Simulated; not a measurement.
# CHOSi (sextet): correlated methods under varied settings

Aim: run CHOSi (sextet) at one geometry under a spread of methods and options, and see what each costs and gives.

Computed with an electronic-structure code, Gaussian basis. Level: the settings change from run to run.

26 further runs of the same task are left out: 14 that didn't finish, 12 set aside as unsound or not needed. Runs told in other sessions of the task aren't counted.

## Step 1: What is computed

The geometry is a PBE0/def2-TZVP stationary point (not a proven minimum) of the parent state, kept for this charge and spin.

4 atoms, charge 0, spin multiplicity 6.

Atoms are counted from 1 here; the program's logs count them from 0.

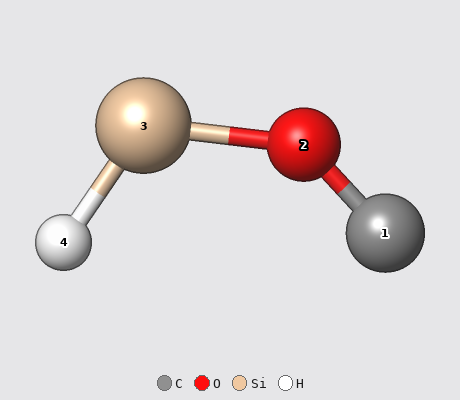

The geometry (carbon grey, oxygen red, silicon light orange, hydrogen white); atoms are numbered from 1 in the order of the file.

## Step 2: MP2 on UHF/cc-pVDZ

The input, in.yaml:

```yaml
crystal:
  periodic: [false, false, false]
  atoms:
    - {symbol: C, position_ang: [0.000000, 0.333035, 1.722367]}
    - {symbol: O, position_ang: [0.000000, -0.312160, 0.630489]}
    - {symbol: Si, position_ang: [0.000000, -0.015246, -1.042169]}
    - {symbol: H, position_ang: [0.000000, 1.411369, -1.492570]}
basis:
  gaussian: {orbitals: cc-pVDZ}
magnetization: {spin_polarized: true, initial_magnetization: 5}
correlation: {method: mp2, electrons: outside_noble_gas}
accuracy: high
output: {forces: true}
```

On the command line:

```console
$ dft run in.yaml --threads 1 --pin off --events-out ev --progress --plain --max-ram 2393MiB
```

Standard output:

```text
Functional definition: HF
  name "HF"
  cite "Fock, Z. Phys. 61, 126 (1930) doi:10.1007/BF01340294"
  parent pbe
  exchange = exact_x
  correlation = 0
1078 factors; integrals over basis functions are off by at most 3.8e-9 eV
mean field evaluation 1: about -10935.4356 eV, gradient 1.5e1 eV
mean field evaluation 2: about -10935.4509 eV, gradient 1.5e1 eV
mean field evaluation 4: about -10938.3633 eV, gradient 3.9e0 eV
mean field evaluation 8: about -10938.5878 eV, gradient 1.1e-1 eV
mean field evaluation 16: about -10938.5893 eV, gradient 1.8e-8 eV
mean field -10938.58926635 eV, -401.9857410963 hartree, gradient 2.0e-8 eV, S^2 8.763464; 0 other end points of the search recorded, 0 dependent functions left out
7 core orbitals not correlated: weight in the atoms' cores, before any rotation towards them, 1.000 or more for the frozen orbitals, at most 0.000 for the correlated occupied ones
reference -10938.58926635 eV, -401.9857410963 hartree; 10, 5 occupied and 34, 39 virtual orbitals, 1078 factors
second order -7.81603351 eV of doubles, -0.00000000 eV of singles
the calculation of the forces begins
Total energy: -10946.40529986 eV, -402.2729750298 hartree
Atom 0 at     0.000000     0.333035     1.722367 Å, force     0.000000     2.661802     3.928469 eV/Å
Atom 1 at     0.000000    -0.312160     0.630489 Å, force    -0.000000    -2.975529    -3.589766 eV/Å
Atom 2 at     0.000000    -0.015246    -1.042169 Å, force     0.000000     0.410582    -0.332511 eV/Å
Atom 3 at     0.000000     1.411369    -1.492570 Å, force    -0.000000    -0.096855    -0.006193 eV/Å
Dipole moment:     0.000000     0.059772    -0.284802 e Å
```

Wall time 2.4 s (1 thread of Arm Neoverse V2, shared host).

From the report: ⟨S²⟩ of the determinant 8.763 (pure sextet: 8.75).

## Step 3: MP2 on ROHF/cc-pVDZ

in.yaml, as its differences from that of step 2:

```diff
@@ -9,5 +9,5 @@
   gaussian: {orbitals: cc-pVDZ}
-magnetization: {spin_polarized: true, initial_magnetization: 5}
-correlation: {method: mp2, electrons: outside_noble_gas}
-accuracy: high
+magnetization: {spin_polarized: false, initial_magnetization: 5}
+correlation: {method: mp2, electrons: all}
+scf: {lower_state_search: off}
 output: {forces: true}
```

The command is unchanged.

Standard output:

```text
Functional definition: HF
  name "HF"
  cite "Fock, Z. Phys. 61, 126 (1930) doi:10.1007/BF01340294"
  parent pbe
  exchange = exact_x
  correlation = 0
these checks for a lower state are left out or cut short: starts, cluster_reference, orbital_swaps, neighbouring_geometries, increment
489 factors; integrals over basis functions are off by at most 1.2e-3 eV
mean field evaluation 1: about -10935.4569 eV, gradient 1.8e1 eV
mean field evaluation 2: about -10935.4641 eV, gradient 1.8e1 eV
mean field evaluation 4: about -10938.3038 eV, gradient 5.0e0 eV
mean field evaluation 8: about -10938.4235 eV, gradient 1.2e-1 eV
mean field -10938.42363333 eV, -401.9796541949 hartree, gradient 2.7e-6 eV, S^2 8.750000; 0 other end points of the search recorded, 0 dependent functions left out
reference -10938.42363333 eV, -401.9796541949 hartree; 17, 12 occupied and 34, 39 virtual orbitals, 489 factors
second order -8.15209188 eV of doubles, -0.10655641 eV of singles
the calculation of the forces begins
Total energy: -10946.68228161 eV, -402.2831539215 hartree
Atom 0 at     0.000000     0.333035     1.722367 Å, force    -0.000000     2.602945     3.832925 eV/Å
Atom 1 at     0.000000    -0.312160     0.630489 Å, force     0.000000    -2.906522    -3.568545 eV/Å
Atom 2 at     0.000000    -0.015246    -1.042169 Å, force     0.000000     0.431131    -0.262475 eV/Å
Atom 3 at     0.000000     1.411369    -1.492570 Å, force     0.000000    -0.127554    -0.001905 eV/Å
Dipole moment:    -0.000000     0.058748    -0.288441 e Å
Checks for a lower state left out: starts, cluster_reference, orbital_swaps, neighbouring_geometries, increment
```

Run time: 0.9 s. Hardware: 1 thread of Arm Neoverse V2, shared host.

## Step 4: MP2 on UHF/def2-SVP

in.yaml, as its differences from that of step 3:

```diff
@@ -8,6 +8,5 @@
 basis:
-  gaussian: {orbitals: cc-pVDZ}
-magnetization: {spin_polarized: false, initial_magnetization: 5}
+  gaussian: {orbitals: def2-SVP}
+magnetization: {spin_polarized: true, initial_magnetization: 5}
 correlation: {method: mp2, electrons: all}
-scf: {lower_state_search: off}
 output: {forces: true}
```

Launched as before.

Standard output:

```text
Functional definition: HF
  name "HF"
  cite "Fock, Z. Phys. 61, 126 (1930) doi:10.1007/BF01340294"
  parent pbe
  exchange = exact_x
  correlation = 0
494 factors; integrals over basis functions are off by at most 1.1e-3 eV
mean field evaluation 1: about -10930.4991 eV, gradient 1.5e1 eV
mean field evaluation 2: about -10930.5039 eV, gradient 1.5e1 eV
mean field evaluation 4: about -10933.3840 eV, gradient 3.8e0 eV
mean field evaluation 8: about -10933.5900 eV, gradient 1.0e-1 eV
mean field -10933.58985038 eV, -401.8020159480 hartree, gradient 2.6e-6 eV, S^2 8.762836; 0 other end points of the search recorded, 0 dependent functions left out
reference -10933.58985038 eV, -401.8020159480 hartree; 17, 12 occupied and 34, 39 virtual orbitals, 494 factors
second order -8.10889549 eV of doubles, -0.00000000 eV of singles
the calculation of the forces begins
mean field evaluation 16: about -10933.5899 eV, gradient 2.6e-6 eV
Total energy: -10941.69874587 eV, -402.1000123608 hartree
Atom 0 at     0.000000     0.333035     1.722367 Å, force     0.000000     2.307672     3.479588 eV/Å
Atom 1 at     0.000000    -0.312160     0.630489 Å, force    -0.000000    -2.428806    -3.819901 eV/Å
Atom 2 at     0.000000    -0.015246    -1.042169 Å, force     0.000000     0.374688     0.280571 eV/Å
Atom 3 at     0.000000     1.411369    -1.492570 Å, force    -0.000000    -0.253554     0.059742 eV/Å
Dipole moment:     0.000000     0.064412    -0.285657 e Å
```

Wall time 0.9 s (1 thread of Arm Neoverse V2, shared host).

From the report: ⟨S²⟩ of the determinant 8.763 (pure sextet: 8.75).

## Step 5: BCCD(T)/6-31G*

in.yaml, as its differences from that of step 4:

```diff
@@ -8,5 +8,5 @@
 basis:
-  gaussian: {orbitals: def2-SVP}
-magnetization: {spin_polarized: true, initial_magnetization: 5}
-correlation: {method: mp2, electrons: all}
-output: {forces: true}
+  gaussian: {orbitals: "6-31G*"}
+magnetization: {spin_polarized: false, initial_magnetization: 5}
+hamiltonian: {xc: {name: PBE0}}
+correlation: {method: bccd_t, electrons: valence}
```

Launched as before.

Standard output:

```text
Functional definition: PBE0
  name "PBE0"
  cite "Adamo & Barone, J. Chem. Phys. 110, 6158 (1999) doi:10.1063/1.478522"
  cite "Perdew, Burke & Ernzerhof, Phys. Rev. Lett. 77, 3865 (1996) doi:10.1103/PhysRevLett.77.3865"
  parent pbe
  parameter a = 0.25
  parameter kappa = 0.804
  parameter beta = 0.06672455060314922
  exchange = (1 - a)*pbe_x(kappa = kappa, mu = beta*pi^2/3) + a*exact_x
  correlation = pbe_c(beta = beta)
467 factors; integrals over basis functions are off by at most 1.2e-3 eV
mean field evaluation 1: about -10958.2273 eV, gradient 2.9e1 eV
mean field evaluation 2: about -10958.3642 eV, gradient 2.9e1 eV
mean field evaluation 4: about -10960.2230 eV, gradient 6.5e0 eV
mean field evaluation 8: about -10960.3299 eV, gradient 3.4e-1 eV
mean field evaluation 16: about -10960.3305 eV, gradient 2.0e-4 eV
mean field -10960.33047356 eV, -402.7847157245 hartree, gradient 4.7e-6 eV, S^2 8.750000; 0 other end points of the search recorded, 0 dependent functions left out
mean field evaluation 32: about -10937.9555 eV, gradient 4.3e-3 eV
7 core orbitals not correlated: weight in the atoms' cores, before any rotation towards them, 1.000 or more for the frozen orbitals, at most 0.000 for the correlated occupied ones
reference -10937.29809462 eV, -401.9382914102 hartree; 10, 5 occupied and 34, 39 virtual orbitals, 467 factors
second order -8.00168310 eV of doubles, -0.40629565 eV of singles
cycle   1  -8.33450086 eV  change    6.9e-2 eV  update   8.1e-2
cycle   2  -8.55360971 eV  change   -2.2e-1 eV  update   3.0e-2
cycle   3  -8.62767587 eV  change   -7.4e-2 eV  update   1.1e-2
cycle   4  -8.63247402 eV  change   -4.8e-3 eV  update   3.5e-3
cycle   5  -8.63253208 eV  change   -5.8e-5 eV  update   1.5e-3
cycle   6  -8.63263749 eV  change   -1.1e-4 eV  update   6.1e-4
cycle   7  -8.63263309 eV  change    4.4e-6 eV  update   2.6e-4
cycle   8  -8.63266584 eV  change   -3.3e-5 eV  update   1.0e-4
cycle   9  -8.63268444 eV  change   -1.9e-5 eV  update   3.6e-5
cycle  10  -8.63267517 eV  change    9.3e-6 eV  update   1.2e-5
perturbative correction -0.22661771 eV, -0.0083280471 hartree
Total energy: -10946.15738749 eV, -402.2638644185 hartree
```

Wall time 3.2 s (1 thread of Arm Neoverse V2, shared host).

From the report: correlation -8.8593 eV; largest double amplitude 0.04.

## Step 6: CCSD(T) on ROHF/cc-pVDZ

in.yaml, as its differences from that of step 5:

```diff
@@ -8,5 +8,6 @@
 basis:
-  gaussian: {orbitals: "6-31G*"}
+  gaussian: {orbitals: cc-pVDZ}
 magnetization: {spin_polarized: false, initial_magnetization: 5}
-hamiltonian: {xc: {name: PBE0}}
-correlation: {method: bccd_t, electrons: valence}
+correlation: {method: ccsd_t, electrons: outside_noble_gas}
+scf: {lower_state_search: light}
+output: {forces: true}
```

Launched as before.

Standard output:

```text
Functional definition: HF
  name "HF"
  cite "Fock, Z. Phys. 61, 126 (1930) doi:10.1007/BF01340294"
  parent pbe
  exchange = exact_x
  correlation = 0
489 factors; integrals over basis functions are off by at most 1.2e-3 eV
mean field evaluation 1: about -10935.4569 eV, gradient 1.8e1 eV
mean field evaluation 2: about -10935.4641 eV, gradient 1.8e1 eV
mean field evaluation 4: about -10938.3038 eV, gradient 5.0e0 eV
mean field evaluation 8: about -10938.4235 eV, gradient 1.2e-1 eV
mean field evaluation 16: about -10938.4067 eV, gradient 8.8e-1 eV
mean field evaluation 32: about -10928.7498 eV, gradient 1.3e1 eV
mean field -10938.42363333 eV, -401.9796541949 hartree, gradient 2.7e-6 eV, S^2 8.750000; 0 other end points of the search recorded, 0 dependent functions left out
mean field evaluation 64: about -10938.5888 eV, gradient 1.1e-1 eV
7 core orbitals not correlated: weight in the atoms' cores, before any rotation towards them, 1.000 or more for the frozen orbitals, at most 0.000 for the correlated occupied ones
reference -10938.42363333 eV, -401.9796541949 hartree; 10, 5 occupied and 34, 39 virtual orbitals, 489 factors
second order -7.86516849 eV of doubles, -0.10529345 eV of singles
cycle   1  -8.28471181 eV  change   -3.1e-1 eV  update   8.2e-2
cycle   2  -8.57408524 eV  change   -2.9e-1 eV  update   3.0e-2
cycle   3  -8.66305233 eV  change   -8.9e-2 eV  update   1.9e-2
cycle   4  -8.65937475 eV  change    3.7e-3 eV  update   7.2e-3
cycle   5  -8.66083720 eV  change   -1.5e-3 eV  update   3.1e-3
cycle   6  -8.66228422 eV  change   -1.4e-3 eV  update   1.3e-3
cycle   7  -8.66199541 eV  change    2.9e-4 eV  update   5.2e-4
cycle   8  -8.66213631 eV  change   -1.4e-4 eV  update   2.0e-4
cycle   9  -8.66217550 eV  change   -3.9e-5 eV  update   7.0e-5
cycle  10  -8.66213001 eV  change    4.5e-5 eV  update   3.3e-5
cycle  11  -8.66215303 eV  change   -2.3e-5 eV  update   1.6e-5
cycle  12  -8.66214971 eV  change    3.3e-6 eV  update   7.9e-6
cycle  13  -8.66215267 eV  change   -3.0e-6 eV  update   3.1e-6
cycle  14  -8.66215183 eV  change    8.4e-7 eV  update   1.5e-6
perturbative correction -0.21739700 eV, -0.0079891923 hartree
the calculation of the forces begins
Total energy: -10947.30318216 eV, -402.3059715956 hartree
Atom 0 at     0.000000     0.333035     1.722367 Å, force     0.000000     2.742755     4.061437 eV/Å
Atom 1 at     0.000000    -0.312160     0.630489 Å, force     0.000000    -3.083260    -3.550641 eV/Å
Atom 2 at     0.000000    -0.015246    -1.042169 Å, force     0.000000     0.255735    -0.453506 eV/Å
Atom 3 at     0.000000     1.411369    -1.492570 Å, force    -0.000000     0.084770    -0.057290 eV/Å
Dipole moment:     0.000000     0.065038    -0.295159 e Å
```

Run time: 6.5 s. Hardware: 1 thread of Arm Neoverse V2, shared host.

From the report: correlation -8.8795 eV; T1 0.026; largest double amplitude 0.03.

[end of part 1 of 2]
